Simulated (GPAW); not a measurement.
## BN: what the settings do to the optical spectrum

Aim: to see which settings the spectrum of BN depends on, and what each costs. The cell comes from an older database entry, whose edges can differ from later determinations, mostly by under a per cent.

Calculated with GPAW 26.7.0; DFT, LDA, plane-wave PAW (GPAW data sets), scalar-relativistic, RPA, optical limit.

The database entry behind the starting cell has ideal inner coordinates that were not refined, so it need not match the best structure at ambient conditions.

**1. The starting structure**

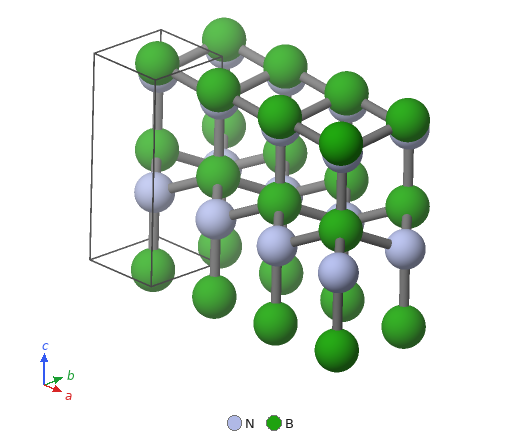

The cell as given, slightly off an axis (nitrogen light blue, boron green). 4×2×1 cells are drawn. Some periodic images of atoms are drawn too.

As a file:

```
N B
1.0
     2.53600    0.00000    0.00000
    -1.26800    2.19624    0.00000
     0.00000    0.00000    4.19900
N B
2 2
Direct
  0.33333 0.66667 0.87500
  0.66667 0.33333 0.37500
  0.33333 0.66667 0.50000
  0.66667 0.33333 0.00000
```

**2. Ground state**

First the ground state: is it a metal or has it a gap?

This step: DFT, LDA, plane-wave PAW (GPAW data sets), scalar-relativistic, ground state (GPAW 26.7.0).

gs.py reads:

```python
from ase import Atoms
from ase.dft.bandgap import bandgap
from gpaw import GPAW, PW, FermiDirac

atoms = Atoms(['N', 'N', 'B', 'B'],
              cell=[[2.536000000002, 0.000000000000, 0.000000000000],
                    [-1.268000000001, 2.196240423999, 0.000000000000],
                    [0.000000000000, 0.000000000000, 4.199000000000]],
              scaled_positions=[[0.333333333333, 0.666666666667, 0.875000000000],
                                [0.666666666667, 0.333333333333, 0.375000000000],
                                [0.333333333333, 0.666666666667, 0.500000000000],
                                [0.666666666667, 0.333333333333, 0.000000000000]],
              pbc=[True, True, True])
atoms.calc = GPAW(mode=PW(400), xc='LDA', kpts={'size': (12, 12, 5), 'gamma': True},
                  occupations=FermiDirac(0.05), maxiter=150, txt='gs.txt')
print('energy (eV)', atoms.get_potential_energy())
print('Fermi level (eV)', atoms.calc.get_fermi_level())
print('valence electrons', atoms.calc.get_number_of_electrons())
print('gap (eV)', bandgap(atoms.calc, output=None)[0])
print('direct gap (eV)', bandgap(atoms.calc, direct=True, output=None)[0])
atoms.calc.write('gs.gpw')
```

Run with:

```console
OMP_NUM_THREADS=1 python gs.py
```

Numbers of over 12 decimals in the logs are rounded to 6 here.

The program printed:

```text
__  _  _
 | _ |_)|_||  |
 |__||  | ||/\| - 26.7.0

Versions:
  Python: 3.12.14
  ASE:    3.29.0
  Numpy:  2.5.5
  Scipy:  1.18.1
  Libxc:  7.0.0

Input parameters:
  mode=PW(ecut=400.0),
  kpts=MonkhorstPack(size=(12, 12, 5), gamma=True),
  maxiter=150,
  occupations=Occupations(name='fermi-dirac', width=0.05, fixmagmom=False),
  xc=XC(name='LDA')

Diagonalizing LCAO Hamiltonian
Converting LCAO to pw mode

        N
[...]
|         12 |        20.916 |     0.000 |
|         13 |        22.147 |     0.000 |

Gap: 4.529 eV
Transition (v -> c):
  (s=0, k=0, n=7, [-0.00, -0.00, 0.00]) -> (s=0, k=39, n=8, [0.33, 0.33, 0.00])
Direct/indirect transitions are different
Direct gap: 7.809 eV
Transition at: (s=0, k=5, n=7, [0.08, -0.00, 0.00])

--- standard output ---
energy (eV) -34.529164
Fermi level (eV) 13.167833
valence electrons 16.0
gap (eV) 4.529179
direct gap (eV) 7.809298
[key lines of the parts left out:]
Converged in 8 steps
Free energy:     -34.529164
dipole moment: (0.000001, 0.000002, -4.361207)  # |e|*Ang
```

Wall time 7.1 s (1 thread of Arm Neoverse V2, shared host); peak memory 0.13 GiB.

This step gave:

- energy: -34.53 eV
- Fermi energy: 13.17 eV
- gap on the k-mesh: 4.529 eV
- direct gap on the mesh: 7.809 eV
- electrons: 16

There is a gap, 4.53 eV on this mesh (points off the mesh can give less), so no carriers' term is needed.

**3. Bands for the response**

At the fixed density, many empty bands are solved on the mesh of the response, since the spectrum sums over them.

This step: DFT, LDA, plane-wave PAW (GPAW data sets), scalar-relativistic, bands at fixed density (GPAW 26.7.0).

nscf.py reads:

```python
from ase.dft.bandgap import bandgap
from gpaw import GPAW, FermiDirac

calc = GPAW('gs.gpw').fixed_density(kpts={'size': (18, 18, 12), 'gamma': True}, nbands=29, convergence={'bands': 23},
                                    occupations=FermiDirac(0.001), txt='nscf.txt')
print('gap (eV)', bandgap(calc, output=None)[0])
print('direct gap (eV)', bandgap(calc, direct=True, output=None)[0])
print('top band over the Fermi level (eV)', min(calc.get_eigenvalues(kpt=k)[22] for k in range(len(calc.get_ibz_k_points()))) - calc.get_fermi_level())
calc.write('full.gpw', mode='all')
```

Run with:

```console
OMP_NUM_THREADS=1 python nscf.py
```

The program printed:

```text
Diagonalizing LCAO Hamiltonian
Converting LCAO to pw mode
convergence criteria:
- Maximum integral of absolute [eigenst]ate change: 4e-08 eV^2 / valence electron
maximum number of iterations: 150

SCF iterations
|iter     |      energy | eigst |  dens |
|iter:   1||             | +2.60 |       |
|iter:   2||             | +0.89 |       |
|iter:   3||             | -0.92 |       |
|iter:   4||             | -2.49 |       |
|iter:   5||             | -4.20 |       |
|iter:   6||             | -5.67 |       |
|iter:   7||             | -7.13 |       |
|iter:   8||             | -8.12c|       |
SCF steps: 8
  __  _  _
 | _ |_)|_||  |
 |__||  | ||/\| - 26.7.0

Versions:
  Python: 3.12.14
  ASE:    3.29.0
  Numpy:  2.5.5
  Scipy:  1.18.1
  Libxc:  7.0.0

Input parameters:
  mode=PW(ecut=400.0),
  convergence={'bands': 23},
  gpts=array([12, 12, 20]),
  kpts=MonkhorstPack(size=(18, 18, 12), gamma=True),
  maxiter=150,
  nbands=29,
  occupations=Occupations(name='fermi-dirac', width=0.001, fixmagmom=False),
  parallel={},
  xc=XC(name='LDA')

--- standard output ---
gap (eV) 4.529179
direct gap (eV) 7.828248
top band over the Fermi level (eV) 23.334555
```

It took 59 s on 1 thread; peak memory 0.25 GiB.

Numbers from this step:

- direct gap on the mesh: 7.828 eV

**4. Dielectric function, RPA**

Transitions between filled and empty bands, summed over the zone, give the optical response, so mesh, band count and broadening shape it.

The induced potential is part of this response.

This step: DFT, LDA, plane-wave PAW (GPAW data sets), scalar-relativistic, RPA, optical limit (GPAW 26.7.0).

df.py reads:

```python
from gpaw.response.df import DielectricFunction

df = DielectricFunction('full.gpw', frequencies={'type': 'nonlinear', 'domega0': 0.03, 'omega2': 8},
                        ecut=50,
                        eta=0.1,
                        nbands=23,
                        txt='df.txt')
for direction in ['x', 'z']:
    df.get_dielectric_function(xc='RPA', direction=direction, filename=f'df_{direction}.csv')
```

Run with:

```console
OMP_NUM_THREADS=1 python df.py
```

The program printed:

```text
Using integrator: PointIntegrator
NonLinearFrequencyDescriptor(from 0.000 to 56.140 eV, 480 points)
Nonperiodic BCs:  [False False False]
Using integrator: PointIntegrator
NonLinearFrequencyDescriptor(from 0.000 to 56.140 eV, 480 points)
Nonperiodic BCs:  [False False False]

Calculating chi0 body with:
    Ground state adapter containing:
    Number of spins: 1
    Number of kpoints: 3888
    Number of irreducible kpoints: 394
    Number of completely occupied states: 8
    Number of partially occupied states: 8

    Linear response parametrization:
    q_c: [0.0, 0.0, 0.0]
[...]
Calculating chi0 optical extensions with:
    Ground state adapter containing:
    Number of spins: 1
    Number of kpoints: 3888
    Number of irreducible kpoints: 394
    Number of completely occupied states: 8
    Number of partially occupied states: 8

    Linear response parametrization:
    Number of frequency points: 480
    Planewave cutoff: 50.0
    Number of bands: 23
    Number of planewaves: 23
    Broadening (eta): 0.1
Integrating chi0 head and wings.

Symmetries of q_c:
    Direct symmetries (Uq -> q): 6
    Indirect symmetries (TUq -> q): 6
In total 12 allowed symmetries.

394 groups of equivalent kpoints. 89.866255% reduction.

Integral kind: spectral function wings
```

Wall time 8.6 s (1 thread); peak memory 0.22 GiB.

Read-outs, printed or worked out from the files:

```
electronic dielectric constant ε∞, mean over x, y and z (by symmetry where fewer were run) : 4.723
main peak of Im epsilon, first axis                                                        : 10.82 eV
```

The Im ε has structure finer than the step of the table below, so its rows give means over 1 eV, whole bins alone (the curve runs from 0 to 15.0 eV). Peaks (eV: height): E ∥ x 10.8: 15.0; E ∥ z 10.5: 14.3, 13.3: 8.82.

Values under the direct gap are tails of Lorentzian lines. The Im ε by photon energy; means over each step:

| photon energy (eV) | E ∥ x | E ∥ z |
| --- | --- | --- |
| 1 | 0.00486 | 0.00562 |
| 2 | 0.0102 | 0.0119 |
| 3 | 0.0166 | 0.0195 |
| 4 | 0.0250 | 0.0299 |
| 5 | 0.0372 | 0.0459 |
| 6 | 0.0571 | 0.0744 |
| 7 | 0.0974 | 0.144 |
| 8 | 0.341 | 0.976 |
| 9 | 1.64 | 4.87 |
| 10 | 7.85 | 10.9 |
| 11 | 13.0 | 11.2 |
| 12 | 10.5 | 7.91 |
| 13 | 7.54 | 7.95 |
| 14 | 7.36 | 7.13 |

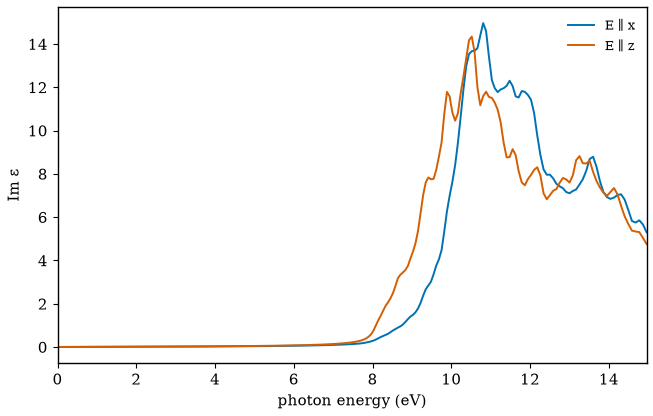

Im ε against photon energy.

**5. Local-field cutoff, 15 eV**

The size of the dielectric matrix is changed.

df.py reads:

```python
from gpaw.response.df import DielectricFunction

df = DielectricFunction('full.gpw', frequencies={'type': 'nonlinear', 'domega0': 0.03, 'omega2': 8},
                        ecut=15,
                        eta=0.1,
                        nbands=23,
                        txt='df.txt')
for direction in ['z']:
    df.get_dielectric_function(xc='RPA', direction=direction, filename=f'df_{direction}.csv')
```

Run with:

```console
OMP_NUM_THREADS=1 python df.py
```

The program printed:

```text
Using integrator: PointIntegrator
NonLinearFrequencyDescriptor(from 0.000 to 56.140 eV, 480 points)
Nonperiodic BCs:  [False False False]
Using integrator: PointIntegrator
NonLinearFrequencyDescriptor(from 0.000 to 56.140 eV, 480 points)
Nonperiodic BCs:  [False False False]

Calculating chi0 body with:
    Ground state adapter containing:
    Number of spins: 1
    Number of kpoints: 3888
    Number of irreducible kpoints: 394
    Number of completely occupied states: 8
    Number of partially occupied states: 8

    Linear response parametrization:
    q_c: [0.0, 0.0, 0.0]
[...]
Calculating chi0 optical extensions with:
    Ground state adapter containing:
    Number of spins: 1
    Number of kpoints: 3888
    Number of irreducible kpoints: 394
    Number of completely occupied states: 8
    Number of partially occupied states: 8

    Linear response parametrization:
    Number of frequency points: 480
    Planewave cutoff: 15.0
    Number of bands: 23
    Number of planewaves: 3
    Broadening (eta): 0.1
Integrating chi0 head and wings.

Symmetries of q_c:
    Direct symmetries (Uq -> q): 6
    Indirect symmetries (TUq -> q): 6
In total 12 allowed symmetries.

394 groups of equivalent kpoints. 89.866255% reduction.

Integral kind: spectral function wings
```

Elapsed: 8.2 s, on 1 thread; peak memory 0.21 GiB.

Read-outs, printed or worked out from the files:

* main peak of Im epsilon, E along z: 10.48 eV
* electronic dielectric constant ε∞ along z: 5.030

The local-field cutoff is low, so local fields may not be converged.

The Im ε has structure finer than the step of the table below, so its rows give means over 1 eV, whole bins alone (the curve runs from 0 to 15.0 eV). Peaks (eV: height): base run 10.5: 14.3, 13.3: 8.82; local-field cutoff, 15 eV 10.4: 16.1, 13.3: 9.59.

The runs together. Table of Im ε by photon energy; means over each step:

| photon energy (eV) | base run | local-field cutoff, 15 eV |
| --- | --- | --- |
| 1 | 0.00562 | 0.00600 |
| 2 | 0.0119 | 0.0126 |
| 3 | 0.0195 | 0.0208 |
| 4 | 0.0299 | 0.0320 |
| 5 | 0.0459 | 0.0490 |
| 6 | 0.0744 | 0.0796 |
| 7 | 0.144 | 0.154 |
| 8 | 0.976 | 1.03 |
| 9 | 4.87 | 5.11 |
| 10 | 10.9 | 12.2 |
| 11 | 11.2 | 12.0 |
| 12 | 7.91 | 8.36 |
| 13 | 7.95 | 8.69 |
| 14 | 7.13 | 7.28 |

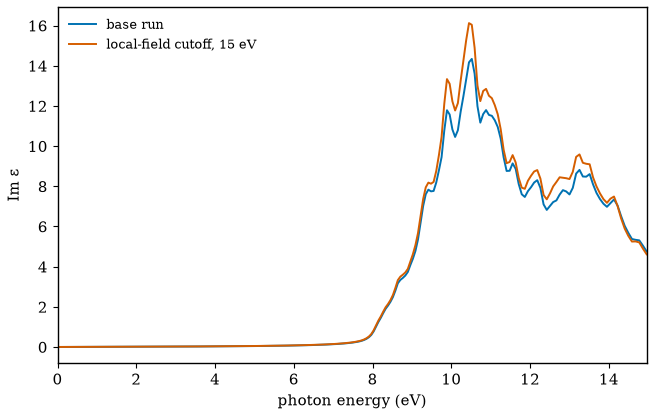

Im ε against photon energy.

ε∞ along z goes from 4.86 to 5.03 and the main peak along z stays at 10.5 eV, at about the same cost with the bands' step included (this step alone took 8.2 s, against 8.6 s). The two runs hold different numbers of directions, so their times don't compare closely.

**6. Broadening, 0.5 eV**

Only the lines' width or shape changes, not the transitions.

df.py reads:

```python
from gpaw.response.df import DielectricFunction

df = DielectricFunction('full.gpw', frequencies={'type': 'nonlinear', 'domega0': 0.03, 'omega2': 8},
                        ecut=50,
                        eta=0.5,
                        nbands=23,
                        txt='df.txt')
for direction in ['x']:
    df.get_dielectric_function(xc='RPA', direction=direction, filename=f'df_{direction}.csv')
```

Run with:

```console
OMP_NUM_THREADS=1 python df.py
```

The program printed:

```text
Using integrator: PointIntegrator
NonLinearFrequencyDescriptor(from 0.000 to 56.140 eV, 480 points)
Nonperiodic BCs:  [False False False]
Using integrator: PointIntegrator
NonLinearFrequencyDescriptor(from 0.000 to 56.140 eV, 480 points)
Nonperiodic BCs:  [False False False]

Calculating chi0 body with:
    Ground state adapter containing:
    Number of spins: 1
    Number of kpoints: 3888
    Number of irreducible kpoints: 394
    Number of completely occupied states: 8
    Number of partially occupied states: 8

    Linear response parametrization:
    q_c: [0.0, 0.0, 0.0]
[...]
Calculating chi0 optical extensions with:
    Ground state adapter containing:
    Number of spins: 1
    Number of kpoints: 3888
    Number of irreducible kpoints: 394
    Number of completely occupied states: 8
    Number of partially occupied states: 8

    Linear response parametrization:
    Number of frequency points: 480
    Planewave cutoff: 50.0
    Number of bands: 23
    Number of planewaves: 23
    Broadening (eta): 0.5
Integrating chi0 head and wings.

Symmetries of q_c:
    Direct symmetries (Uq -> q): 6
    Indirect symmetries (TUq -> q): 6
In total 12 allowed symmetries.

394 groups of equivalent kpoints. 89.866255% reduction.

Integral kind: spectral function wings
```

Wall time 8.5 s (1 thread); peak memory 0.22 GiB.

Numbers from this step:

* electronic dielectric constant ε∞ along x: 4.651
* main peak of Im epsilon, first axis: 10.91 eV

The runs together. Table of Im ε by photon energy; read off at these points:

| photon energy (eV) | base run | broadening, 0.5 eV |
| --- | --- | --- |
| 0.0 | 0 | 0 |
| 1.0 | 0.00484 | 0.0241 |
| 2.0 | 0.0101 | 0.0505 |
| 3.0 | 0.0165 | 0.0821 |
| 4.0 | 0.0248 | 0.123 |
| 5.0 | 0.0369 | 0.183 |
| 6.0 | 0.0564 | 0.279 |
| 7.0 | 0.0947 | 0.462 |
| 8.0 | 0.283 | 0.958 |
| 9.0 | 1.45 | 2.50 |
| 10.0 | 7.39 | 7.03 |
| 10.8 | 14.9 | 10.7 |
| 11.0 | 12.7 | 10.7 |
| 12.0 | 11.5 | 9.45 |
| 13.0 | 7.10 | 7.38 |
| 13.6 | 8.78 | 7.18 |
| 14.0 | 6.88 | 6.69 |

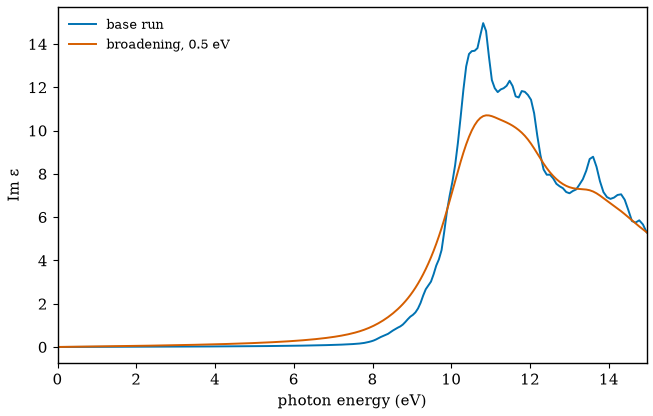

Im ε against photon energy.

ε∞ along x hardly moves (4.657 to 4.651) and the main peak goes from 10.8 to 10.9 eV, at about the same cost with the bands' step included (this step alone took 8.5 s, against 8.6 s). The two runs hold different numbers of directions, so their times don't compare closely.

**7. Scissors of 1 eV**

The gap is opened by hand; the transitions move up and the static response falls.

df.py: that of step 6 with these lines changed.

```diff
@@ -4,4 +4,5 @@
                         ecut=50,
-                        eta=0.5,
+                        eta=0.1,
                         nbands=23,
+                        eshift=1,
                         txt='df.txt')
```

Run with:

```console
OMP_NUM_THREADS=1 python df.py
```

The program printed:

```text
Using integrator: PointIntegrator
NonLinearFrequencyDescriptor(from 0.000 to 56.140 eV, 480 points)
Nonperiodic BCs:  [False False False]
Using integrator: PointIntegrator
NonLinearFrequencyDescriptor(from 0.000 to 56.140 eV, 480 points)
Nonperiodic BCs:  [False False False]

Calculating chi0 body with:
    Ground state adapter containing:
    Number of spins: 1
    Number of kpoints: 3888
    Number of irreducible kpoints: 394
    Number of completely occupied states: 8
    Number of partially occupied states: 8

    Linear response parametrization:
    q_c: [0.0, 0.0, 0.0]
[...]
Calculating chi0 optical extensions with:
    Ground state adapter containing:
    Number of spins: 1
    Number of kpoints: 3888
    Number of irreducible kpoints: 394
    Number of completely occupied states: 8
    Number of partially occupied states: 8

    Linear response parametrization:
    Number of frequency points: 480
    Planewave cutoff: 50.0
    Number of bands: 23
    Number of planewaves: 23
    Broadening (eta): 0.1
Integrating chi0 head and wings.

Symmetries of q_c:
    Direct symmetries (Uq -> q): 6
    Indirect symmetries (TUq -> q): 6
In total 12 allowed symmetries.

394 groups of equivalent kpoints. 89.866255% reduction.

Integral kind: spectral function wings
```

Elapsed: 8.8 s, on 1 thread; peak memory 0.22 GiB.

This step gave:

* electronic dielectric constant ε∞ along x: 4.395
* main peak of Im epsilon, first axis: 11.81 eV

[end of part 1 of 2]

[Machine, clock and banner lines and Python warnings are left out of the logs.]

[Logs are printed without paths, hosts, clocks, repeated set-up lines and the standing remarks that a program may print on its own settings, such as how far it seeks lower states.]

[Hosts, paths, dates, database ids (printed as entryN), source tags and the programs' standing remarks are cut or masked in the printed files.]
